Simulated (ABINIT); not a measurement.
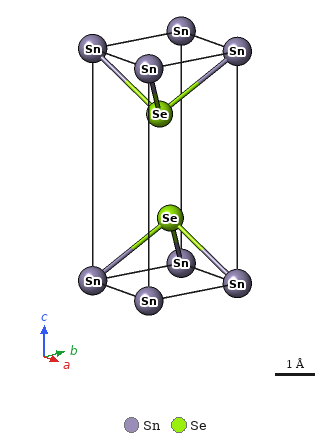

**Figure 1.** The structure as given in the input (ball-and-stick view of the cell of the calculation, seen slightly off an axis). An atom can appear more than once, as a periodic image. Near neighbours in the periodic cell (some may lie outside the picture): Sn has 6 Se at 2.68 Å; Se has 3 Sn at 2.68 Å.

**Run report: SnSe$_{2}$, rpa calculation (part 1 of 3)**

The run: rpa calculation of SnSe$_{2}$ (P-3m1, 3 atoms in the cell). Method and program: Kohn-Sham DFT of a periodic cell, PBE, PseudoDojo NC SR PBE v0.4.1 standard, RPA, no spin polarisation (ABINIT 10.8.3).

The structure derives from an entry of the Crystallography Open Database.

Input:
```
# Datasets
ndtset 3

# Pseudopotentials
pp_dirpath "./"
pseudos "Sn.upf, Se.upf"

# Structure
acell 3.811 3.811 6.136 Angstrom
rprim
     1.0000000000     0.0000000000     0.0000000000
    -0.5000000000     0.8660254038     0.0000000000
     0.0000000000     0.0000000000     1.0000000000
ntypat 2
znucl 50 34
natom 3
typat 1 2 2
xred
            0.0            0.0            0.0
            2/3            1/3   0.7510000000
            1/3            2/3   0.2490000000

# Plane-wave basis
ecut 40.0

# k points
kptopt 1
ngkpt 3 3 2
nshiftk 1
shiftk 0.0 0.0 0.0
istwfk *1

# Exchange and correlation
ixc 11

# Bands and occupations
occopt 1

# SCF cycle
nstep 80
diemac 6.0

# Output
iomode 3
prteig 0
prtebands 0

# Dataset 1: ground state
nband1 23
tolvrs1 1.0e-12
prtden1 1
prtwf1 0

# Dataset 2: empty bands at fixed density
iscf2 -2
getden2 1
nband2 225
nbdbuf2 20
tolwfr2 1.0e-12
nstep2 120
prtden2 0

# Dataset 3: screening
optdriver3 3
getwfk3 2
nband3 205
ecuteps3 6.5
ecutwfn3 24.0
inclvkb3 2
gwcalctyp3 1
gwrpacorr3 1
nfreqim3 6
```

Run on 4 threads of Intel Xeon (Sapphire Rapids), 32 GiB of memory available, shared host.

Launch command:
```bash
mpirun --bind-to none -np 4 abinit run.abi > log 2>&1
```

The program's output:
```
.Version 10.8.3 of ABINIT
 DATASET    1 : space group P-3 m 1 (#164); Bravais hP (primitive hexag.)
================================================================================
 Values of the parameters that define the memory need for DATASET  1.
     intxc =       0    ionmov =       0      iscf =       7    lmnmax =       6
     lnmax =       6     mgfft =      72  mpssoang =       3    mqgrid =    3302
     natom =       3  nloc_mem =       1    nspden =       1   nspinor =       1
    nsppol =       1      nsym =      12    n1xccc =    2501    ntypat =       2
    occopt =       1   xclevel =       2
       mpw =        6339          nfft =      145800          nkpt =           6
================================================================================
================================================================================

 DATASET    2 : space group P-3 m 1 (#164); Bravais hP (primitive hexag.)
================================================================================
 Values of the parameters that define the memory need for DATASET  2.
     intxc =       0    ionmov =       0      iscf =      -2    lmnmax =       6
     lnmax =       6     mgfft =      72  mpssoang =       3    mqgrid =    3302
     natom =       3  nloc_mem =       1    nspden =       1   nspinor =       1
    nsppol =       1      nsym =      12    n1xccc =    2501    ntypat =       2
    occopt =       1   xclevel =       2
       mpw =        6339          nfft =      145800          nkpt =           6
================================================================================
================================================================================

 DATASET    3 : space group P-3 m 1 (#164); Bravais hP (primitive hexag.)
================================================================================
 Values of the parameters that define the memory need for DATASET  3.
     intxc =       0    ionmov =       0      iscf =       7    lmnmax =       6
     lnmax =       6     mgfft =      54  mpssoang =       3    mqgrid =    3001
     natom =       3  nloc_mem =       1    nspden =       1   nspinor =       1
    nsppol =       1      nsym =      12    n1xccc =    2501    ntypat =       2
    occopt =       1   xclevel =       2
       mpw =        2946          nfft =       55296          nkpt =           6
================================================================================
================================================================================

--------------------------------------------------------------------------------
------------- Echo of variables that govern the present computation ------------
--------------------------------------------------------------------------------
 -outvars: echo values of preprocessed input variables --------
            acell      7.2017462658E+00  7.2017462658E+00  1.1595359509E+01 Bohr
              amu      1.18710000E+02  7.89600000E+01
           diemac      6.00000000E+00
             ecut1     4.00000000E+01 Hartree
             ecut2     4.00000000E+01 Hartree
             ecut3     2.40000000E+01 Hartree
          ecuteps1     0.00000000E+00 Hartree
          ecuteps2     0.00000000E+00 Hartree
          ecuteps3     6.50000000E+00 Hartree
          ecutwfn1     0.00000000E+00 Hartree
          ecutwfn2     0.00000000E+00 Hartree
          ecutwfn3     2.40000000E+01 Hartree
           getden1          0
           getden2          1
           getden3          0
           getwfk1          0
           getwfk2          0
           getwfk3          2
        gwcalctyp1          0
        gwcalctyp2          0
        gwcalctyp3          1
        gwrpacorr1          0
        gwrpacorr2          0
        gwrpacorr3          1
             iscf1          7
             iscf2         -2
             iscf3          7
              ixc          11
           jdtset        1    2    3
         kptrlatt        3    0    0      0    3    0      0    0    2
          kptrlen      2.16052388E+01
            natom           3
            nband1         23
            nband2        225
            nband3        205
           nbdbuf1          0
           nbdbuf2         20
           nbdbuf3          0
           ndtset           3
          nfreqim1         -1
          nfreqim2         -1
          nfreqim3          6
            ngfft1         45      45      72
            ngfft2         45      45      72
            ngfft3         32      32      54
             nkpt           6
           npweps1          0
           npweps2          0
           npweps3        391
            nstep1         80
            nstep2        120
            nstep3         80
             nsym          12
           ntypat           2
        optdriver1          0
        optdriver2          0
        optdriver3          3
           prtden1          1
           prtden2          0
           prtden3          1
        prtebands           0
           prteig           0
            prtwf1          0
            prtwf2          1
            prtwf3          1
            rprim      1.0000000000E+00  0.0000000000E+00  0.0000000000E+00
                      -5.0000000000E-01  8.6602540380E-01  0.0000000000E+00
                       0.0000000000E+00  0.0000000000E+00  1.0000000000E+00
          spgroup         164
           tolvrs1     1.00000000E-12
           tolvrs2     0.00000000E+00
           tolvrs3     0.00000000E+00
           tolwfr1     0.00000000E+00
           tolwfr2     1.00000000E-12
           tolwfr3     0.00000000E+00
            typat      1  2  2
           xangst      0.0000000000E+00  0.0000000000E+00  0.0000000000E+00
                       1.9055000000E+00  1.1001409380E+00  4.6081360000E+00
                       3.2115214972E-16  2.2002818759E+00  1.5278640000E+00
            xcart      0.0000000000E+00  0.0000000000E+00  0.0000000000E+00
                       3.6008731329E+00  2.0789650726E+00  8.7081149909E+00
                       6.0688960772E-16  4.1579301453E+00  2.8872445176E+00
             xred      0.0000000000E+00  0.0000000000E+00  0.0000000000E+00
                       6.6666666667E-01  3.3333333333E-01  7.5100000000E-01
                       3.3333333333E-01  6.6666666667E-01  2.4900000000E-01
            znucl       50.00000   34.00000

================================================================================

 chkinp: Checking input parameters for consistency, jdtset=   1.

 chkinp: Checking input parameters for consistency, jdtset=   2.

 chkinp: Checking input parameters for consistency, jdtset=   3.

================================================================================
== DATASET  1 ==================================================================

--- !DatasetInfo
iteration_state: {dtset: 1, }
dimensions: {natom: 3, nkpt: 6, mband: 23, nsppol: 1, nspinor: 1, nspden: 1, mpw: 6339, }
cutoff_energies: {ecut:  40.0, pawecutdg:  -1.0, }
electrons: {nelect:   4.60000000E+01, charge:   0.00000000E+00, occopt:   1.00000000E+00, tsmear:   1.00000000E-02, }
meta: {optdriver: 0, ionmov: 0, optcell: 0, iscf: 7, paral_kgb: 0, }
...

 Exchange-correlation functional for the present dataset will be:
  GGA: Perdew-Burke-Ernzerhof functional - ixc=11
  J.P.Perdew, K.Burke, M.Ernzerhof, PRL 77, 3865 (1996)

 Real(R)+Recip(G) space primitive vectors, cartesian coordinates (Bohr,Bohr^-1):
 R(1)=  7.2017463  0.0000000  0.0000000  G(1)=  0.1388552  0.0801681  0.0000000
 R(2)= -3.6008731  6.2368952  0.0000000  G(2)=  0.0000000  0.1603362  0.0000000
 R(3)=  0.0000000  0.0000000 11.5953595  G(3)=  0.0000000  0.0000000  0.0862414
 Unit cell volume ucvol=  5.2082339E+02 bohr^3
 Angles (23,13,12)=  9.00000000E+01  9.00000000E+01  1.20000000E+02 degrees

 getcut: wavevector=  0.0000  0.0000  0.0000  ngfft=  45  45  72
         ecut(hartree)=     40.000   => boxcut(ratio)=   2.14595

--- Pseudopotential description ------------------------------------------------
- pspini: atom type   1  psp file is ./Sn.upf
  50.00000  14.00000  171031                  znucl, zion, pspdat
12 -101130 2 -1 1628                          pspcod,pspxc,lmax,lloc,mmax
     nproj     2     2     2

- pspini: atom type   2  psp file is ./Se.upf
  34.00000  16.00000  171031                  znucl, zion, pspdat
12 -101130 2 -1 1214                          pspcod,pspxc,lmax,lloc,mmax
     nproj     2     2     2

   4.21900967E+03                                ecore*ucvol(ha*bohr**3)
--------------------------------------------------------------------------------

================================================================================

--- !BeginCycle
iteration_state: {dtset: 1, }
solver: {iscf: 7, nstep: 80, nline: 4, wfoptalg: 0, }
tolerances: {tolvrs: 1.00E-12, }
...

     iter   Etot(hartree)      deltaE(h)  residm     vres2
 ETOT  1  -315.48541665709    -3.155E+02 9.864E-01 1.032E+03
 ETOT  2  -321.07920650772    -5.594E+00 2.915E-02 1.216E+03
 ETOT  3  -321.24365202299    -1.644E-01 5.043E-02 2.039E+02
 ETOT  4  -321.27977873710    -3.613E-02 1.929E-03 1.354E+02
 ETOT  5  -321.29409763186    -1.432E-02 1.021E-04 5.721E+01
 ETOT  6  -321.29598112249    -1.883E-03 1.649E-05 1.540E+01
 ETOT  7  -321.29711016682    -1.129E-03 5.284E-06 2.827E+00
 ETOT  8  -321.29730378668    -1.936E-04 1.300E-06 1.562E-01
 ETOT  9  -321.29731421000    -1.042E-05 2.769E-07 3.153E-03
 ETOT 10  -321.29731465345    -4.434E-07 3.358E-08 1.947E-04
 ETOT 11  -321.29731466917    -1.572E-08 1.030E-08 5.929E-05
 ETOT 12  -321.29731467315    -3.980E-09 1.466E-09 1.021E-07
 ETOT 13  -321.29731467335    -1.926E-10 5.976E-10 2.769E-09
 ETOT 14  -321.29731467337    -2.262E-11 1.060E-10 9.755E-10
 ETOT 15  -321.29731467337    -5.286E-12 4.559E-11 5.548E-11
 ETOT 16  -321.29731467337     9.663E-13 8.191E-12 6.950E-13

 At SCF step   16       vres2   =  6.95E-13 < tolvrs=  1.00E-12 =>converged.

 Cartesian components of stress tensor (hartree/bohr^3)
  sigma(1 1)= -2.64361935E-04  sigma(3 2)=  0.00000000E+00
  sigma(2 2)= -2.64361935E-04  sigma(3 1)=  0.00000000E+00
  sigma(3 3)= -1.69288302E-04  sigma(2 1)=  0.00000000E+00

--- !ResultsGS
iteration_state: {dtset: 1, }
comment   : Summary of ground state results
lattice_vectors:
- [  7.2017463,   0.0000000,   0.0000000, ]
- [ -3.6008731,   6.2368952,   0.0000000, ]
- [  0.0000000,   0.0000000,  11.5953595, ]
lattice_lengths: [   7.20175,    7.20175,   11.59536, ]
lattice_angles: [ 90.000,  90.000, 120.000, ] # degrees, (23, 13, 12)
lattice_volume:   5.2082339E+02
convergence: {deltae:  9.663E-13, res2:  6.950E-13, residm:  8.191E-12, diffor: null, }
etotal    :  -3.21297315E+02
entropy   :   0.00000000E+00
fermie    :   1.41356998E-01
cartesian_stress_tensor: # hartree/bohr^3
- [ -2.64361935E-04,   0.00000000E+00,   0.00000000E+00, ]
- [  0.00000000E+00,  -2.64361935E-04,   0.00000000E+00, ]
- [  0.00000000E+00,   0.00000000E+00,  -1.69288302E-04, ]
pressure_GPa:   6.8454E+00
xred      :
- [  0.0000E+00,   0.0000E+00,   0.0000E+00, Sn]
- [  6.6667E-01,   3.3333E-01,   7.5100E-01, Se]
- [  3.3333E-01,   6.6667E-01,   2.4900E-01, Se]
cartesian_forces: # hartree/bohr
- [ -2.99110257E-28,   5.75637959E-29,  -0.00000000E+00, ]
- [ -2.99110257E-28,   7.48329346E-28,  -1.38207797E-02, ]
- [  5.98220515E-28,  -8.05893142E-28,   1.38207797E-02, ]
force_length_stats: {min:   3.04598977E-28, max:   1.38207797E-02, mean:   9.21385312E-03, }
...

 Integrated electronic density in atomic spheres:
 ------------------------------------------------
 Atom  Sphere_radius  Integrated_density
    1        2.00000         10.48722554
    2        2.00000         13.24507039
    3        2.00000         13.24507039
================================================================================

 ----iterations are completed or convergence reached----

 Mean square residual over all n,k,spin=   59.688E-15; max=  81.909E-13
 reduced coordinates (array xred) for    3 atoms
       0.000000000000      0.000000000000      0.000000000000
       0.666666666667      0.333333333333      0.751000000000
       0.333333333333      0.666666666667      0.249000000000
 rms dE/dt=  7.5546E-02; max dE/dt=  1.6026E-01; dE/dt below (all hartree)
    1       0.000000000000      0.000000000000      0.000000000000
    2       0.000000000000     -0.000000000000      0.160256909157
    3      -0.000000000000      0.000000000000     -0.160256909157

 cartesian coordinates (angstrom) at end:
    1      0.00000000000000     0.00000000000000     0.00000000000000
    2      1.90550000000000     1.10014093796060     4.60813600000000
    3      0.00000000000000     2.20028187592120     1.52786400000000

 cartesian forces (hartree/bohr) at end:
    1     -0.00000000000000     0.00000000000000    -0.00000000000000
    2     -0.00000000000000     0.00000000000000    -0.01382077968676
    3      0.00000000000000    -0.00000000000000     0.01382077968676
 frms,max,avg= 6.5151780E-03 1.3820780E-02   0.000E+00  0.000E+00  0.000E+00 h/b

 cartesian forces (eV/Angstrom) at end:
    1     -0.00000000000000     0.00000000000000    -0.00000000000000
    2     -0.00000000000000     0.00000000000000    -0.71069306611021
    3      0.00000000000000    -0.00000000000000     0.71069306611021
 frms,max,avg= 3.3502392E-01 7.1069307E-01   0.000E+00  0.000E+00  0.000E+00 e/A
 length scales=  7.201746265835  7.201746265835 11.595359508570 bohr
              =  3.811000000000  3.811000000000  6.136000000000 angstroms
 Fermi (or HOMO) energy (hartree) =   0.14136   Average Vxc (hartree)=  -0.36599
 Eigenvalues (hartree) for nkpt=   6  k points:
 kpt#   1, nband= 23, wtk=  0.05556, kpt=  0.0000  0.0000  0.0000 (reduced coord)
  -1.57849   -1.57849   -1.57848   -1.57848   -1.57740   -1.57740   -1.57738   -1.57738
  -1.57704   -1.57704   -0.64403   -0.64403   -0.64332   -0.64250   -0.64250   -0.37377
  -0.30773   -0.08231    0.11566    0.11566    0.12673    0.12673    0.14136
 prteigrs : prtvol=0 or 1, do not print more k-points.

--- !EnergyTerms
iteration_state     : {dtset: 1, }
comment             : Components of total free energy in Hartree
kinetic             :  2.04141538161643E+02
hartree             :  9.62312725817378E+01
xc                  : -7.05537549011340E+01
Ewald energy        : -1.70524006996437E+02
psp_core            :  8.10065316840824E+00
local_psp           : -2.60018459087272E+02
non_local_psp       : -1.28674557600318E+02
total_energy        : -3.21297314673372E+02
total_energy_eV     : -8.74294532937363E+03
band_energy         : -3.87775210374855E+01
...

 Cartesian components of stress tensor (hartree/bohr^3)
  sigma(1 1)= -2.64361935E-04  sigma(3 2)=  0.00000000E+00
  sigma(2 2)= -2.64361935E-04  sigma(3 1)=  0.00000000E+00
  sigma(3 3)= -1.69288302E-04  sigma(2 1)=  0.00000000E+00

-Cartesian components of stress tensor (GPa)         [Pressure=  6.8454E+00 GPa]
- sigma(1 1)= -7.77779665E+00  sigma(3 2)=  0.00000000E+00
- sigma(2 2)= -7.77779666E+00  sigma(3 1)=  0.00000000E+00
- sigma(3 3)= -4.98063381E+00  sigma(2 1)=  0.00000000E+00

================================================================================
== DATASET  2 ==================================================================

--- !DatasetInfo
iteration_state: {dtset: 2, }
dimensions: {natom: 3, nkpt: 6, mband: 225, nsppol: 1, nspinor: 1, nspden: 1, mpw: 6339, }
cutoff_energies: {ecut:  40.0, pawecutdg:  -1.0, }
electrons: {nelect:   4.60000000E+01, charge:   0.00000000E+00, occopt:   1.00000000E+00, tsmear:   1.00000000E-02, }
meta: {optdriver: 0, ionmov: 0, optcell: 0, iscf: -2, paral_kgb: 0, }
...
```
